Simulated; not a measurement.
**B_Si (0) in a 108-atom cell of SiC (P6_3mc)**

Wanted: the geometry of B_Si at charge 0 in SiC (P6_3mc), and the states that it brings. We take a cell of 108 host atoms with 1 Si taken out and 1 B put in.

Program: an electronic-structure code. Level of theory: plane-wave PAW DFT, r2SCAN; relaxation and single points of a defect supercell. Results are calculated unless marked as measured.

### 1. The starting structure

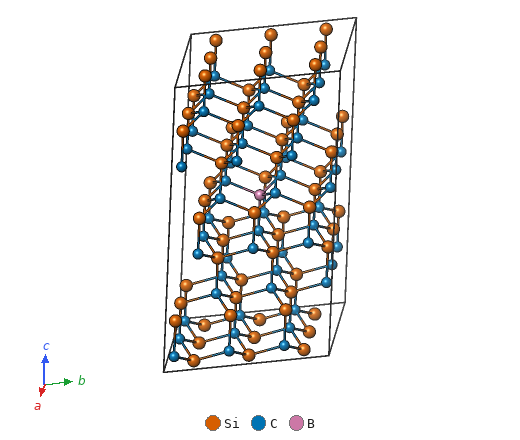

The starting structure, seen slightly off an axis (silicon orange, carbon blue, boron pink). Some periodic images of atoms are drawn too.

The cell holds 108 atoms: 53 Si, 54 C and 1 B. Its edges and angles: a = 9.236 Å, b = 9.236 Å, c = 15.108 Å, α = 90.0°, β = 90.0°, γ = 120.0°. It derives from SiC (space group P6_3mc). Nearest the centre at fractional (0.667, 0.667, 0.500): B101 at 0.00 Å, C71 at 1.89 Å, C107 at 1.89 Å, C59 at 1.89 Å, C104 at 1.89 Å, Si77 at 3.08 Å, Si53 at 3.08 Å, Si5 at 3.08 Å.

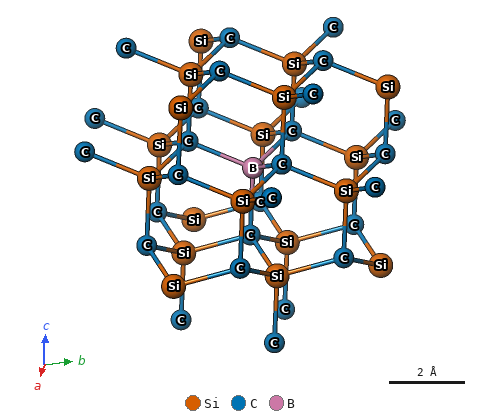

The atoms within 5 Å of the centre.

The host's dielectric constants go in as inputs: (7.09, 7.09, 7.35) for the electrons alone, (10.43, 10.43, 10.95) with the ions, computed on the host (DFPT, PBEsol, on the r2SCAN cell), and a cell off the functional's own equilibrium shifts the ionic part.

The cell's shortest repeat is 9.2 Å.

The run is spin-polarised, with the moment locked to 1 μB.

### 2. Relaxation, r2SCAN

Each atom starts 0.05 Å or so off its site in a random direction: a symmetric start keeps its symmetry, and would miss off-centre moves and Jahn–Teller distortions. Forces are taken at one point at (¼, ¼, ¼). The electron count is odd, so at least one spin is unpaired; this run locks the moment at 1 μB.

Input file q0_M1.relax/input.yaml:

```yaml
crystal:
  lattice:
    - [3.07866498, 0.0, 0.0]
    - [-1.53933249, 2.66620208, 0.0]
    - [0.0, 0.0, 15.1078644]
  atoms:
    - { symbol: Si, position: [0.33333333, 0.66666667, 0.8329854] }
    - { symbol: Si, position: [0.66666667, 0.33333333, 0.3329854] }
    - { symbol: Si, position: [0.66666667, 0.33333333, 0.66650102] }
    - { symbol: Si, position: [0.33333333, 0.66666667, 0.16650102] }
    - { symbol: Si, position: [0.0, 0.0, 0.49972248] }
    - { symbol: Si, position: [0.0, 0.0, 0.99972248] }
    - { symbol: C, position: [0.0, 0.0, 0.87436694] }
    - { symbol: C, position: [0.0, 0.0, 0.37436694] }
    - { symbol: C, position: [0.33333333, 0.66666667, 0.70799668] }
    - { symbol: C, position: [0.66666667, 0.33333333, 0.20799668] }
    - { symbol: C, position: [0.66666667, 0.33333333, 0.54152848] }
    - { symbol: C, position: [0.33333333, 0.66666667, 0.04152848] }
  supercell: [3, 3, 1]
  defects: [{ substitution: { at: 100, symbol: B } }]
basis:
  ecutwfc: 500
  xc_grid: 2
hamiltonian:
  xc: r2scan
  pseudopotentials: { kind: paw, paw: { folder: soft_1 } }
kpoints:
  mp_grid: { grid: [1, 1, 1], shift: [0.25, 0.25, 0.25] }
magnetization:
  spin_polarized: true
  initial_magnetization: 1
  spin_locking: { lock_magnetization: hard }
scf:
  occupations: { method: fixed }
  max_iter: 100
output:
  forces: true
  charged_corrections:
    epsilon: [7.09, 7.09, 7.35]
    static_epsilon: [10.43, 10.43, 10.95]
relax:
  f_tol: 0.02
  max_steps: 80
  random_displacement: { amplitude: 0.05, seed: 1656 }
checkpoint:
  write: "../q0_M1.relax.run"
  compress: false
  write_wavefunctions: true
  write_every: 100000
```

The run is started by

```
$ dft run input.yaml --threads 4 --pin off --max-ram 15073MiB --backend cpu --events-out ev --progress --plain --runs-dir out
```

Numbers of over 12 decimals in the logs are rounded to 6 here.

The log of the run:

```text
[... repeated set-up lines and file paths are left out, and long positions are rounded to six places ...]
Warning: This run holds its total moment fixed (magnetization.spin_locking.lock_magnetization: hard) and mixes its density by anderson or broyden (scf.mixing.algorithm, typed or taken by auto). [...]
Engine: dft, aarch64-unknown-linux-gnu
Pseudopotentials: kind: paw
Pseudopotential: Si, paw, valence charge 4, recommended cutoff 500 eV (meta_gga), soft_1/Si.paw
Pseudopotential: C, paw, valence charge 4, recommended cutoff 500 eV (meta_gga), soft_1/C.paw
Pseudopotential: B, paw, valence charge 3, recommended cutoff 500 eV (meta_gga), soft_1/B.paw
Functional definition: r2SCAN
  parameter k0 = 0.174
  parameter k1 = 0.065
  parameter a1 = 4.9479
  exchange = r2scan_x(k0 = k0, k1 = k1, a1 = a1)
  correlation = r2scan_c
Crystal: 108 atoms, lattice volume = 1116.095 Å³
Basis set: ecut = 500 eV, 28399 PW (Γ), exchange–correlation on 144×144×240 points (8 copies of the dense FFT grid, shifted against one another)
Bands: 324, of which v1, the nominal top of the filled ones, is band 216 counted from 1 (215 counted from 0)
Symmetry: 1 space group operations
k-points: 1
Non-local potential: Si, projectors of the file, l = 0: 2, l = 1: 2, l = 2: 1
Non-local potential: C, projectors of the file, l = 0: 2, l = 1: 2, l = 2: 1
Non-local potential: B, projectors of the file, l = 0: 2, l = 1: 2, l = 2: 1
PAW form: soft (Blöchl's): semilocal exchange-correlation on the pseudo side does not see the compensation charge
PAW frozen core: Si, regenerated for the run's functional (the file was generated under x = pbe(κ = 0.804, μ = 0.219515), c = pbe(β = 0.066725))
PAW frozen core: C, regenerated for the run's functional (the file was generated under x = pbe(κ = 0.804, μ = 0.219515), c = pbe(β = 0.066725))
PAW frozen core: B, regenerated for the run's functional (the file was generated under x = pbe(κ = 0.804, μ = 0.219515), c = pbe(β = 0.066725))
PAW one-centre angular grid: Si, 302 points (default); XC on 160 Gauss nodes
PAW one-centre angular grid: C, 302 points (default); XC on 219 of its mesh's 2255 points in the sphere
PAW one-centre angular grid: B, 302 points (default); XC on 223 of its mesh's 2233 points in the sphere
Initial density: superposition of atomic densities (chi_scale 0.1, normalization cell)
Starting moments: Σ|m| = 1 μB on 108 of 108 sites
Initial wavefunctions: pseudopotential atomic-orbital guess
Functional: x = r2scan, c = r2scan; τ floored in thin density (d = 2e-4 eV/Å³)
SCF iter   1: F=—  HF=-47718.081125 eV  |F-HF|=—  |Δ(HF+E_count)|=         —  Δρ=7.17e-2 (↑7.17e-2 ↓7.10e-2)  dr2=2.81e2  dr2_τ=7.35e0  dr2_m=2.98e-2  M=1.000 μB ∫|m|=1.006 μB  β_m=1.20  ethr=3.10e-3  ⟨swp⟩=5.0  Hψ=2214  notcnv=0  defer=210
preconditioner: auto → Resta (q_TF=auto, 2.328 Å⁻¹)  ε∞=3.8  [insulator: Δε(μ)=0.166 eV  Ē_g=13.692 eV  n_scr=244 (ndim 8)  ℏωp=23.1 eV  f_vac=0.000  ε∞_Penn≈3.8]
spin=Collinear: Resta preconditioning applied to the charge; magnetization (m = ρ↑ − ρ↓) channel mixes plain (no charge-response kernel on spin).
SCF iter   2: F=—  HF=-47662.606384 eV  |F-HF|=—  |Δ(HF+E_count)|=    5.55e1  Δρ=4.16e-2 (↑4.16e-2 ↓4.14e-2)  dr2=9.16e1  dr2_τ=3.84e-1  dr2_m=5.92e-4  M=1.000 μB ∫|m|=1.157 μB  β_m=1.20  ethr=3.10e-3  ⟨swp⟩=3.0  Hψ=1109  notcnv=0  defer=212  κ⁻¹=1.0e0(r=1)
SCF iter   3: F=—  HF=-47645.802560 eV  |F-HF|=—  |Δ(HF+E_count)|=    1.68e1  Δρ=1.57e-2 (↑1.57e-2 ↓1.57e-2)  dr2=7.77e0  dr2_τ=3.48e-2  dr2_m=2.55e-3  M=1.000 μB ∫|m|=1.238 μB  β_m=1.20  ethr=3.10e-3  ⟨swp⟩=3.0  Hψ=889  notcnv=0  defer=212  κ⁻¹=6.1e-2(r=2)
SCF iter   4: F=—  HF=-47646.526504 eV  |F-HF|=—  |Δ(HF+E_count)|=   7.24e-1  Δρ=1.04e-2 (↑1.04e-2 ↓1.04e-2)  dr2=2.75e0  dr2_τ=1.48e-2  dr2_m=2.22e-4  M=1.000 μB ∫|m|=1.205 μB  β_m=1.20  ethr=1.80e-3  ⟨swp⟩=2.5  Hψ=951  notcnv=0  defer=212  κ⁻¹=3.9e-3(r=3)
SCF iter   5: F=—  HF=-47646.984304 eV  |F-HF|=—  |Δ(HF+E_count)|=   4.58e-1  Δρ=1.57e-3 (↑1.35e-3 ↓1.57e-3)  dr2=1.36e-1  dr2_τ=8.75e-4  dr2_m=1.30e-3  M=1.000 μB ∫|m|=1.172 μB  β_m=1.20  ethr=6.39e-4  ⟨swp⟩=3.0  Hψ=878  notcnv=0  defer=212  κ⁻¹=1.1e-4(r=4)
SCF iter   6: F=—  HF=-47646.985591 eV  |F-HF|=—  |Δ(HF+E_count)|=   1.29e-3  Δρ=7.25e-4 (↑7.21e-4 ↓7.25e-4)  dr2=1.84e-2  dr2_τ=3.35e-4  dr2_m=9.34e-4  M=1.000 μB ∫|m|=1.176 μB  β_m=1.20  ethr=3.15e-5  ⟨swp⟩=3.0  Hψ=774  notcnv=0  defer=213  κ⁻¹=7.1e-5(r=5)
SCF iter   7: F=—  HF=-47646.991114 eV  |F-HF|=—  |Δ(HF+E_count)|=   5.52e-3  Δρ=5.41e-4 (↑4.92e-4 ↓5.41e-4)  dr2=8.25e-3  dr2_τ=5.96e-5  dr2_m=1.58e-4  M=1.000 μB ∫|m|=1.176 μB  β_m=1.20  ethr=4.28e-6  ⟨swp⟩=2.0  Hψ=821  notcnv=0  defer=213  κ⁻¹=1.4e-5(r=6)
SCF iter   8: F=—  HF=-47646.991977 eV  |F-HF|=—  |Δ(HF+E_count)|=   8.62e-4  Δρ=2.71e-4 (↑2.60e-4 ↓2.71e-4)  dr2=2.17e-3  dr2_τ=1.48e-5  dr2_m=3.72e-5  M=1.000 μB ∫|m|=1.179 μB  β_m=1.20  ethr=1.92e-6  ⟨swp⟩=2.0  Hψ=1000  notcnv=0  defer=213  κ⁻¹=4.7e-6(r=7)
SCF iter   9: F=—  HF=-47646.992705 eV  |F-HF|=—  |Δ(HF+E_count)|=   7.29e-4  Δρ=8.27e-5 (↑8.05e-5 ↓8.27e-5)  dr2=2.18e-4  dr2_τ=1.30e-6  dr2_m=2.11e-6  M=1.000 μB ∫|m|=1.179 μB  β_m=1.20  ethr=5.02e-7  ⟨swp⟩=2.0  Hψ=867  notcnv=0  defer=213  κ⁻¹=9.4e-7(r=8)
SCF iter  10: F=—  HF=-47646.992790 eV  |F-HF|=—  |Δ(HF+E_count)|=   8.45e-5  Δρ=3.14e-5 (↑2.99e-5 ↓3.14e-5)  dr2=4.10e-5  dr2_τ=3.48e-7  dr2_m=1.27e-6  M=1.000 μB ∫|m|=1.176 μB  β_m=1.20  ethr=5.05e-8  ⟨swp⟩=2.5  Hψ=867  notcnv=0  defer=213  κ⁻¹=7.1e-7(r=8)
SCF iter  11: F=—  HF=-47646.992790 eV  |F-HF|=—  |Δ(HF+E_count)|=   6.04e-7  Δρ=1.34e-5 (↑1.30e-5 ↓1.34e-5)  dr2=5.57e-6  dr2_τ=3.67e-8  dr2_m=7.40e-8  M=1.000 μB ∫|m|=1.176 μB  β_m=1.20  ethr=2.32e-9  ⟨swp⟩=4.0  Hψ=1765  notcnv=0  κ⁻¹=1.3e-6(r=8)
SCF iter  12: F=-47646.992789 eV  HF=-47646.992789 eV  |F-HF|=2.08e-7  |Δ(HF+E_count)|=   1.08e-6  Δρ=7.75e-6 (↑7.73e-6 ↓7.75e-6)  dr2=1.73e-6  dr2_τ=1.16e-8  dr2_m=1.19e-8  M=1.000 μB ∫|m|=1.176 μB  ethr=1.29e-9  ⟨swp⟩=3.0  Hψ=1410  notcnv=0
SCF 1 converged in 12 iterations: F = -47646.992789 eV  dr2 = 1.73e-6
  greatest PAW one-centre occupation: 0.667 electrons in one spin orbital (limit 2), on the C atom at site 34 (counted from 0), in its partial waves of l = 0
relax step   1: F+E_penalty+E_count = -47646.99278900 eV  Δ(F+E_penalty+E_count) = +0.000e0 eV  max|allowed force component| = 2.350e0 eV/Å  Δτ_max = 0.0000 Å  (12 SCF iters, dr2 threshold 1.00e-5 eV, accepted)
[... the SCF cycles and remarks between the steps are left out from here to the last step ...]
[...]
SCF iter   1: F=—  HF=-47650.856773 eV  |F-HF|=—  |Δ(HF+E_count)|=         —  Δρ=2.51e-4 (↑1.10e-4 ↓2.51e-4)  dr2=1.75e-3  dr2_τ=1.30e-4  dr2_m=1.15e-4  M=1.000 μB ∫|m|=1.182 μB  β_m=1.20  ethr=4.21e-6  ⟨swp⟩=5.0  Hψ=1149  notcnv=0  defer=213
SCF iter   2: F=—  HF=-47650.856903 eV  |F-HF|=—  |Δ(HF+E_count)|=   1.30e-4  Δρ=1.38e-4 (↑1.12e-4 ↓1.38e-4)  dr2=9.35e-4  dr2_τ=1.31e-6  dr2_m=4.88e-6  M=1.000 μB ∫|m|=1.182 μB  β_m=1.20  ethr=4.05e-7  ⟨swp⟩=2.0  Hψ=993  notcnv=0  defer=213  κ⁻¹=1.0e0(r=1)
SCF iter   3: F=—  HF=-47650.856704 eV  |F-HF|=—  |Δ(HF+E_count)|=   1.99e-4  Δρ=6.51e-5 (↑6.51e-5 ↓4.71e-5)  dr2=1.06e-4  dr2_τ=1.55e-6  dr2_m=6.61e-6  M=1.000 μB ∫|m|=1.181 μB  β_m=1.20  ethr=2.17e-7  ⟨swp⟩=2.0  Hψ=788  notcnv=0  defer=206  κ⁻¹=1.6e-1(r=2)
SCF iter   4: F=—  HF=-47650.856752 eV  |F-HF|=—  |Δ(HF+E_count)|=   4.78e-5  Δρ=3.63e-5 (↑3.63e-5 ↓3.42e-5)  dr2=5.32e-5  dr2_τ=1.40e-7  dr2_m=5.65e-7  M=1.000 μB ∫|m|=1.181 μB  β_m=1.20  ethr=2.46e-8  ⟨swp⟩=2.0  Hψ=819  notcnv=0  defer=206  κ⁻¹=1.3e-2(r=3)
SCF iter   5: F=—  HF=-47650.856291 eV  |F-HF|=—  |Δ(HF+E_count)|=   4.61e-4  Δρ=1.58e-5 (↑9.70e-6 ↓1.58e-5)  dr2=4.71e-6  dr2_τ=4.91e-8  dr2_m=4.87e-7  M=1.000 μB ∫|m|=1.182 μB  β_m=1.20  ethr=1.24e-8  ⟨swp⟩=2.0  Hψ=853  notcnv=0  defer=206  κ⁻¹=2.1e-3(r=4)
SCF iter   6: F=—  HF=-47650.856292 eV  |F-HF|=—  |Δ(HF+E_count)|=   1.09e-6  Δρ=5.21e-6 (↑4.94e-6 ↓5.21e-6)  dr2=7.14e-7  dr2_τ=3.56e-9  dr2_m=6.28e-9  M=1.000 μB ∫|m|=1.182 μB  β_m=1.20  ethr=1.09e-9  ⟨swp⟩=2.0  Hψ=861  notcnv=0  defer=206  κ⁻¹=2.7e-4(r=5)
SCF iter   7: F=—  HF=-47650.856292 eV  |F-HF|=—  |Δ(HF+E_count)|=   2.00e-7  Δρ=2.58e-6 (↑2.58e-6 ↓2.55e-6)  dr2=1.82e-7  dr2_τ=1.03e-9  dr2_m=2.55e-9  M=1.000 μB ∫|m|=1.182 μB  β_m=1.20  ethr=1.66e-10  ⟨swp⟩=2.0  Hψ=819  notcnv=0  defer=206  κ⁻¹=9.1e-5(r=6)
SCF iter   8: F=—  HF=-47650.856292 eV  |F-HF|=—  |Δ(HF+E_count)|=   6.78e-8  Δρ=7.96e-7 (↑7.96e-7 ↓7.94e-7)  dr2=2.18e-8  dr2_τ=1.37e-10  dr2_m=6.27e-10  M=1.000 μB ∫|m|=1.182 μB  β_m=1.20  ethr=2.32e-11  ⟨swp⟩=3.0  Hψ=1494  notcnv=0  κ⁻¹=9.4e-6(r=7)
SCF iter   9: F=-47650.856292 eV  HF=-47650.856292 eV  |F-HF|=5.09e-10  |Δ(HF+E_count)|=   7.76e-9  Δρ=2.99e-7 (↑2.76e-7 ↓2.99e-7)  dr2=3.41e-9  dr2_τ=1.90e-11  dr2_m=1.01e-10  M=1.000 μB ∫|m|=1.182 μB  ethr=5.05e-12  ⟨swp⟩=3.0  Hψ=1414  notcnv=0
SCF 8 converged in 9 iterations: F = -47650.856292 eV  dr2 = 3.41e-9
relax step   8: F+E_penalty+E_count = -47650.85629188 eV  Δ(F+E_penalty+E_count) = -2.654e-4 eV  max|allowed force component| = 8.724e-3 eV/Å  Δτ_max = 0.0082 Å  (9 SCF iters, accepted)
NSCF: frozen V_eff on 1 k-points
the band table was solved once a step of the walk had ended and its energy, with any forces and stress, was formed, with the checks that follow a solve (3527 applications of the Hamiltonian). They found nothing against the state; [...]
iter 1 solved again at ethr=1.00e-12 eV; its pass at ethr=3.10e-3 eV (dr2=3.44e-9 eV) is discarded
SCF iter   1: F=—  HF=-47650.856292 eV  |F-HF|=—  |Δ(HF+E_count)|=         —  Δρ=2.99e-7 (↑2.76e-7 ↓2.99e-7)  dr2=3.41e-9  dr2_τ=1.91e-11  dr2_m=1.02e-10  M=1.000 μB ∫|m|=1.182 μB  β_m=1.20  ethr=1.00e-12  ⟨swp⟩=3.0  Hψ=2407  notcnv=0
SCF iter   2: F=-47650.856292 eV  HF=-47650.856292 eV  |F-HF|=3.93e-10  |Δ(HF+E_count)|=  6.26e-10  Δρ=2.04e-7 (↑1.99e-7 ↓2.04e-7)  dr2=1.80e-9  dr2_τ=6.00e-12  dr2_m=4.72e-12  M=1.000 μB ∫|m|=1.182 μB  ethr=1.00e-12  ⟨swp⟩=2.0  Hψ=996  notcnv=0
SCF 9 converged in 2 iterations: F = -47650.856292 eV  dr2 = 1.80e-9
NSCF: frozen V_eff on 1 k-points
the band table was solved once a step of the walk had ended and its energy, with any forces and stress, was formed, with the checks that follow a solve (2062 applications of the Hamiltonian). They found nothing against the state; [...]
SCF converged after 2 iterations
Stability not checked: this state was not tested for a lower state beside it, because the mixer in use, unlike msr1, does not test its closes by its own steps (another_mixer; see scf.mixing.algorithm and scf.lower_state_search)
Magnetization: 1.0000 μB (216.0000 up, 215.0000 down)
Absolute magnetization: 1.1856 μB (∫|ρ↑−ρ↓|, with the PAW one-centre terms)
Spin contamination: 0.0016 ħ² per cell (⟨S²⟩ above its minimum at these occupations)
Per-site moments (μB) at R_I (Å): [(4.728487412441325e-6, 0.776810), (0.000306333, 0.776446), (-0.00015229, 0.776454), [... 105 left out ...]
Free energy (F): -47650.856292 eV
Harris-Foulkes:  -47650.856292 eV  (|F-HF|=3.93e-10)
Internal energy: -47650.856292 eV  (E = F + TS)
E sigma→0 (E₀):  -47650.856292 eV
Fermi energy:    9.088897 (↑ 9.088897, ↓ 9.009706) eV
--- Per-component energies (eV) ---
  E_band       = 1331.256616
  E_kinetic    = 7189.491877
  E_local      = -5138.328088  (includes V_loc(G=0)·N_el)
  E_nonlocal   = 2364.750585
  E_hartree    = 1731.862531
  E_xc         = -5448.136206
  E_vxc        = -6340.384137  (∫ρ·V_xc dr)
  E_paw        = -33033.646746  (= ΣΔE_a)
  E_vpaw       = -503.526329  (= ΣTr[D̂ρ^β])
  E_aug_tail   = 0.000790  (compensation charges beyond the density's cutoff)
  E_vtau       = 295.526970  (kinetic-family band-sum trace: ∫τ·v_τ [+ j·A + Jᵃ·Aᵃ] dr)
  E_ewald      = -15311.443849
  E_core_change = -5.407186  (= ΣΔE_core)
  E_smearing   = -0.000000  (= −TS)
  E_closure    = -0.000000  (closes the sum)
  Σ components = -47650.856292   (vs F -47650.856292, Δ=0.00e0)
--- Forces (eV/Å), atoms counted from 1 ---
  atom   1  Si    -0.00021983     0.00280965    -0.00058881
  atom   2  Si     0.00015206     0.00261419     0.00080655
  [... 2 atoms left out ...]
  atom   5  Si     0.00214047    -0.00197115     0.00035095
  [... 47 atoms left out ...]
  atom  53  Si     0.00305720     0.00159787     0.00224600
  [... 5 atoms left out ...]
  atom  59  C     -0.00167919     0.00425384    -0.00472665
  [... 5 atoms left out ...]
  atom  65  Si     0.00026177    -0.00432726    -0.00063973
  [... 5 atoms left out ...]
  atom  71  C      0.00039799     0.00073556    -0.00421570
  [... 5 atoms left out ...]
  atom  77  Si     0.00366824    -0.00150053    -0.00040616
  [... 11 atoms left out ...]
  atom  89  Si    -0.00194050     0.00472208    -0.00224639
  [... 11 atoms left out ...]
  atom 101  B      0.00207705    -0.00870880     0.00190475
  [... 2 atoms left out ...]
  atom 104  C      0.00072430     0.00186320     0.00806212
  [... 2 atoms left out ...]
  atom 107  C     -0.00650937    -0.00037811    -0.00677881
  [... 1 atom left out ...]
  max |Σ_I F_I| component: 6.60e-2 eV/Å
--- Band table (eV) ---
  k-point 0 ↑: bands = ["-6.5062", "-6.2194", "-6.0358", "-5.9986", [... 316 left out ...] "17.9833", "17.9988", "18.0516", "18.0862"]
  k-point 0 ↓: bands = ["-6.4957", "-6.2050", "-6.0237", "-5.9878", [... 316 left out ...] "18.0002", "18.0120", "18.0621", "18.0958"]
--- Relaxed structure (8 steps of the walk, 8 accepted, 0 SCFs on fresh bases) ---
  F+E_penalty+E_count = -47650.85629188 eV   max|allowed force component| = 8.724e-3 eV/Å
  atoms:
    - { symbol: Si, position: [0.111858, 0.221720, 0.832892] }
    - { symbol: Si, position: [0.221405, 0.112755, 0.333383] }
    [... 2 atoms left out ...]
    - { symbol: Si, position: [-0.004153, -0.003143, 0.499620] }
    [... 47 atoms left out ...]
    - { symbol: Si, position: [0.336938, 0.337793, 0.499574] }
    [... 5 atoms left out ...]
    - { symbol: C, position: [0.562705, 0.460412, 0.538856] }
    [... 5 atoms left out ...]
    - { symbol: Si, position: [0.336295, 0.666759, 0.499488] }
    [... 5 atoms left out ...]
    - { symbol: C, position: [0.559964, 0.774007, 0.539410] }
    [... 5 atoms left out ...]
    - { symbol: Si, position: [0.666877, -0.002436, 0.499522] }
    [... 11 atoms left out ...]
    - { symbol: Si, position: [0.666737, 0.337510, 0.499694] }
    [... 11 atoms left out ...]
    - { symbol: B, position: [0.670090, 0.663277, 0.498373] }
    [... 2 atoms left out ...]
    - { symbol: C, position: [0.666025, 0.668041, 0.382772] }
    [... 2 atoms left out ...]
    - { symbol: C, position: [0.873562, 0.771335, 0.538865] }
    [... 1 atom left out ...]
```

Run time: 8 min. Hardware: 4 threads of Arm Neoverse V2, shared host; peak memory 5.3 GiB.

[end of part 1 of 2]

[Logs are printed without paths, hosts, clocks, repeated set-up lines and the standing remarks that a program may print on its own settings, such as how far it seeks lower states.]

[Hosts, paths, dates, database ids (printed as entryN), source tags and the programs' standing remarks are cut or masked in the printed files.]

[A defect's name tells the site on which it was built; relaxed atoms can leave that site.]

[For some hosts the program warned that the k-mesh of the response run may be too coarse for force constants and the static dielectric constant; such warnings are not shown here.]
